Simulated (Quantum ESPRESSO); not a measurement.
# Counting the atoms in a cell of TlSe

TlSe in the tetragonal space group I4/mcm, a = 8.015 Å and c = 7.033 Å. This is the relaxed structure, by PBE with D3(BJ) dispersion in Quantum ESPRESSO.

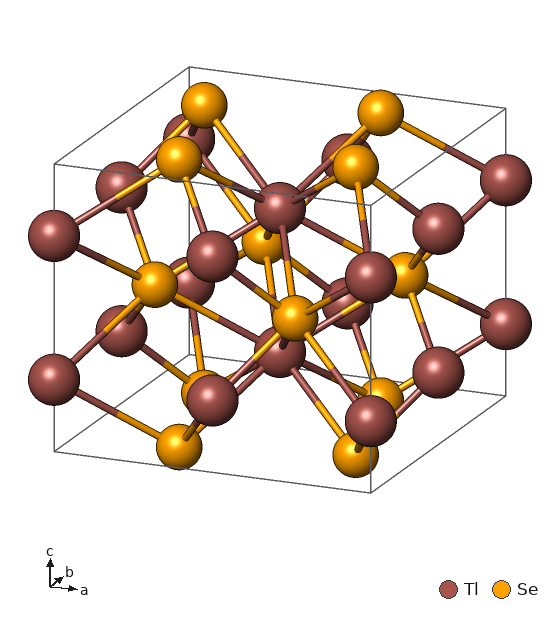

An atom on a face belongs half to this cell, one on an edge a quarter and one at a corner an eighth, since the neighbouring cells share it. That gives:

```
element       place  drawn  share of each  atoms
     Tl  on an edge      8            1/4      2
     Tl   on a face      8            1/2      4
     Tl      inside      2              1      2
     Se   on a face      8            1/2      4
     Se      inside      4              1      4
```

So the cell holds 8 Tl and 8 Se, which is eight formula units of TlSe.

Its volume is 451.83 Å³ and the atoms in it weigh 2266.81 u, so the density is 2266.81 × 1.6605 / 451.83 = 8.33 g/cm³.

Run time: 8.3 min on 8 MPI ranks of Arm Neoverse V2, shared host (Quantum ESPRESSO's pw.x, cell relaxation, PBE+D3(BJ), TlSe, 8 atoms, k-mesh 6×6×6, cutoff 612.3 eV).

[This study's Quantum ESPRESSO runs used version 7.5.]
